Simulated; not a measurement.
# GaSb: single-point calculation

- system: GaSb (I-4m2, 2 atoms in the cell)
- method: DFT PBE, scalar-relativistic, plane waves, PAW, PAW set soft_1, no spin polarisation

The structure derives from a Materials Project entry. Figures and captions count atoms from 1; the log counts them from 0 in places.

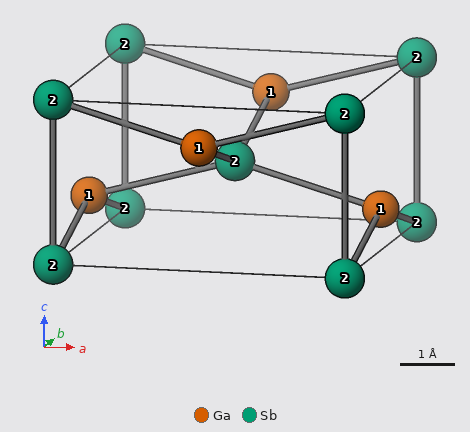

Fig. 1: The structure (ball-and-stick view of the cell 2 times as large as that of the calculation, set on its symmetry axes, seen slightly off an axis; atoms are numbered from 1 in the order of the input).

### Input
```yaml
crystal:
  lattice:
    - [-2.8305, 2.8305, 1.5811567257]
    - [2.8305, -2.8305, 1.5811567257]
    - [2.8305, 2.8305, -1.5811567257]
  atoms:
    - { symbol: Ga, position: [0.25, 0.75, 0.5] }
    - { symbol: Sb, position: [0.0, 0.0, 0.0] }
basis:
  ecutwfc: 420
kpoints:
  mp_grid: { grid: [16, 16, 16] }
hamiltonian:
  xc: pbe
  pseudopotentials: { kind: paw, paw: { folder: soft_1 } }
scf:
  occupations: { method: gaussian, width: 0.15 }
output:
  forces: true
  stress: true
  eigenvalues: true
  write_density: true
  write_potential: true
  elf: true
  volumetric_format: npy
```

Hardware: 1 thread of Intel Xeon (Granite Rapids), 32 GiB of memory available, shared host.

Launched with:
```bash
dft run input.yaml --threads 1 --pin off --max-ram 2048MiB --backend cpu --events-out ev --progress --plain --runs-dir out
```

### The program's output
```
Engine: dft, x86_64-unknown-linux-gnu
Pseudopotentials: kind: paw
Pseudopotential: Ga, paw, valence charge 13, recommended cutoff 420 eV (normal), [file]
Pseudopotential: Sb, paw, valence charge 15, recommended cutoff 420 eV (normal), [file]
Functional definition: PBE
  parameter kappa = 0.804
  parameter beta = 0.06672455060314922
  exchange = pbe_x(kappa = kappa, mu = beta*pi^2/3)
  correlation = pbe_c(beta = beta)
Crystal: 2 atoms, lattice volume = 50.671 Å³
Basis set: ecut = 420 eV, 989 PW (Γ), exchange–correlation on 60×60×60 points (8 copies of the dense FFT grid, shifted against one another)
Bands: 18, of which v1, the nominal top of the filled ones, is band 14 counted from 1 (13 counted from 0)
Symmetry: 8 space group operations
Space group: I-4m2 (ITA 119), of the structure as read, at distance tolerance 3.7e-5 Å
k-points: 349 of 4096 (time reversal used)
Non-local potential: Ga, projectors of the file, l = 0: 2, l = 1: 2, l = 2: 3, l = 3: 1
Non-local potential: Sb, projectors of the file, l = 0: 2, l = 1: 2, l = 2: 2, l = 3: 1
PAW form: soft (Blöchl's): semilocal exchange-correlation on the pseudo side does not see the compensation charge
PAW one-centre angular grid: Ga, 590 points (default); XC on 64 Gauss nodes
PAW one-centre angular grid: Sb, 590 points (default); XC on 64 Gauss nodes
Initial density: superposition of atomic densities (chi_scale 0.1, normalization cell, long waves kept (reshape's long-wave potential 0.00 eV rms))
Initial wavefunctions: pseudopotential atomic-orbital guess
Functional: x = pbe(κ = 0.804, μ = 0.2195149727645171), c = pbe(β = 0.06672455060314922)
SCF iter   1: F=—  HF=-10267.595506 eV  |F-HF|=—  |Δ(HF+E_count)|=         —  Δρ=2.34e-2  dr2=2.67e-1  ethr=3.10e-3  ⟨swp⟩=5.9  Hψ=31292  notcnv=0
preconditioner: auto → Kerker (q_TF=auto, 2.471 Å⁻¹)  [metal: Δε(μ)=0.004 eV  Ē_g=14.337 eV  σ=0.150 eV  W_gap=0.02  n_scr=16 (ndim 8)  ℏωp=22.1 eV  f_vac=0.000  D(μ)=0.94/eV (n_scr^D=4)]
SCF iter   2: F=—  HF=-10267.548751 eV  |F-HF|=—  |Δ(HF+E_count)|=   4.68e-2  Δρ=1.35e-2  dr2=9.54e-2  ethr=9.53e-4  ⟨swp⟩=1.8  Hψ=9615  notcnv=0  defer=10
SCF iter   3: F=—  HF=-10267.527408 eV  |F-HF|=—  |Δ(HF+E_count)|=   2.13e-2  Δρ=2.83e-3  dr2=3.63e-3  ethr=3.41e-4  ⟨swp⟩=3.0  Hψ=12195  notcnv=0  defer=10
SCF iter   4: F=—  HF=-10267.524919 eV  |F-HF|=—  |Δ(HF+E_count)|=   2.49e-3  Δρ=1.22e-3  dr2=4.64e-4  ethr=1.30e-5  ⟨swp⟩=2.0  Hψ=9384  notcnv=0  defer=10
SCF iter   5: F=—  HF=-10267.525024 eV  |F-HF|=—  |Δ(HF+E_count)|=   1.05e-4  Δρ=4.20e-4  dr2=6.63e-5  ethr=1.66e-6  ⟨swp⟩=2.2  Hψ=8550  notcnv=0  defer=10
SCF iter   6: F=—  HF=-10267.525032 eV  |F-HF|=—  |Δ(HF+E_count)|=   8.69e-6  Δρ=8.06e-5  dr2=3.27e-6  ethr=2.37e-7  ⟨swp⟩=2.2  Hψ=8187  notcnv=0  defer=24
SCF iter   7: F=—  HF=-10267.525034 eV  |F-HF|=—  |Δ(HF+E_count)|=   1.70e-6  Δρ=2.65e-5  dr2=3.14e-7  ethr=1.17e-8  ⟨swp⟩=2.0  Hψ=11137  notcnv=0  defer=25
SCF iter   8: F=-10267.525034 eV  HF=-10267.525034 eV  |F-HF|=2.33e-8  |Δ(HF+E_count)|=   2.55e-8  Δρ=6.47e-6  dr2=3.18e-8  ethr=3.57e-10  ⟨swp⟩=11.1  Hψ=49612  notcnv=0
SCF 1 converged in 8 iterations: F = -10267.525034 eV  dr2 = 3.18e-8
  greatest PAW one-centre occupation: 0.996 electrons in one spin orbital (limit 2), on the Sb atom at site 1 (counted from 0), in its partial waves of l = 2
```

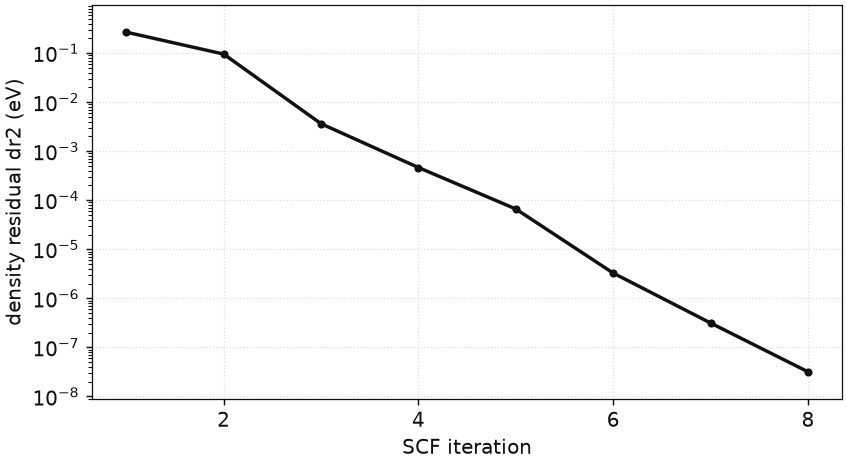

Fig. 2: Convergence of the self-consistent field: density residual dr2 against the SCF iteration. The residual falls at every step.

```
SCF converged after 8 iterations
Free energy (F): -10267.525034 eV
Harris-Foulkes:  -10267.525034 eV  (|F-HF|=2.33e-8)
Internal energy: -10267.515316 eV  (E = F + TS)
E sigma→0 (E₀):  -10267.520175 eV
Entropy (-TS):   -0.009718 eV (-4.859 meV/atom)
Fermi energy:    9.382513 eV
--- Per-component energies (eV) ---
  E_band       = -212.069063
  E_kinetic    = 271.851319
  E_local      = -2896.665296  (includes V_loc(G=0)·N_el)
  E_nonlocal   = 292.436009
  E_hartree    = 1509.528652
  E_xc         = -161.628749
  E_vxc        = -145.812531  (∫ρ·V_xc dr)
  E_paw        = -6529.068348  (= ΣΔE_a)
  E_vpaw       = -752.925038  (= ΣTr[D̂ρ^β])
  E_aug_tail   = -0.000049  (compensation charges beyond the density's cutoff)
  E_ewald      = -2753.968855
  E_smearing   = -0.009718  (= −TS)
  E_closure    = 0.000000  (closes the sum)
  Σ components = -10267.525034   (vs F -10267.525034, Δ=0.00e0)
--- Forces (eV/Å), atoms counted from 1 ---
  atom   1  Ga     0.00000000     0.00000000     0.00000000
  atom   2  Sb    -0.00000000     0.00000000    -0.00000000
  max |Σ_I F_I| component: 5.51e-17 eV/Å
--- Stress (GPa, compression-positive) ---
       -2.541944       0.000000       0.000000
        0.000000      -2.541944       0.000000
        0.000000       0.000000      -1.391833
  P = ⅓ Tr σ = -2.1586 GPa (-21.586 kbar)
--- Band table (eV; the first three rows and the last of 349) ---
  k-point 0: bands = ["-19.6148", "-19.5103", "-19.5103", "-19.4950", "-19.4947", "-5.5135", "-5.4209", "-5.4165", "-5.3979", "-5.3979", "-2.2225", "5.9977", "7.5192", "7.5192", "12.8026", "14.5283", "16.0321", "16.0321"]
  k-point 1: bands = ["-19.6147", "-19.5103", "-19.5103", "-19.4951", "-19.4945", "-5.5133", "-5.4216", "-5.4161", "-5.3979", "-5.3976", "-2.1912", "5.6455", "7.5573", "7.8072", "12.9699", "14.4628", "15.7427", "15.8358"]
  k-point 2: bands = ["-19.6147", "-19.5104", "-19.5100", "-19.4952", "-19.4940", "-5.5125", "-5.4235", "-5.4151", "-5.3981", "-5.3969", "-2.0983", "4.9525", "7.6708", "8.3198", "13.4533", "14.2356", "15.2081", "15.3441"]
  k-point 348: bands = ["-19.6145", "-19.5085", "-19.5085", "-19.4997", "-19.4852", "-5.5081", "-5.4837", "-5.3935", "-5.3935", "-5.3926", "0.0236", "3.4922", "4.6916", "4.6916", "13.2093", "14.8143", "18.9007", "18.9007"]
```

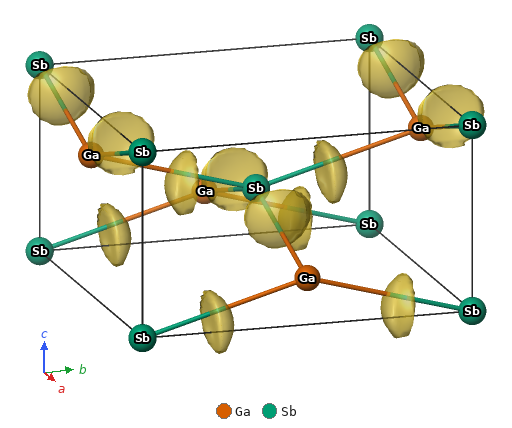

Fig. 3: Isosurface of the electron localisation function at 0.55 (yellow), seen slightly off an axis. Only the valence region is drawn (cores and ρ < 0.01 e/Å³ removed). Sticks mark near contacts. The outline is the cell set on symmetry axes. Along the contacts the grid gives the following. Ga–Sb (3.02 Å): the ELF is about 0.55 at the midpoint, which marks nearly free electrons, as in a simple metal. Core electrons are frozen (PAW), so the fields are smoothed inside the atomic spheres.

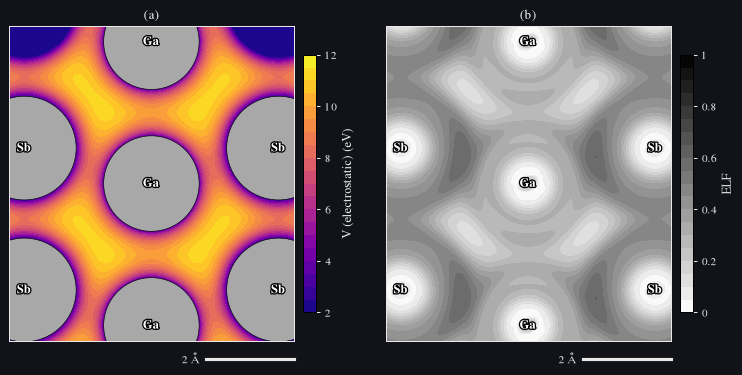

Fig. 4: (a) electrostatic potential energy of an electron; (b) electron localisation function on the (010) plane of the conventional cell. Grey discs, where drawn, cover atomic cores. Atoms in the plane: Ga and Sb. Ga–Sb (3.02 Å): the ELF is about 0.55 at the midpoint, which marks nearly free electrons, as in a simple metal. Outside the cores the potential energy rises away from the atoms and is highest about 1.9 Å from the nearest atoms; outside the discs it spans about 9 eV, and its zero is arbitrary.

### Results in brief

- outcome: converged
- space group (tolerance 0.01 Å): I-4m2 (119)
- electrons treated: 28
- free energy: −10267.5250 eV
- Fermi energy: 9.383 eV
- gap on the k-point mesh: none (metallic)
- pressure: −2.16 GPa
- largest force (length of the vector): under 0.001 eV/Å
- wall time: 19 s
- peak memory: 0.64 GiB
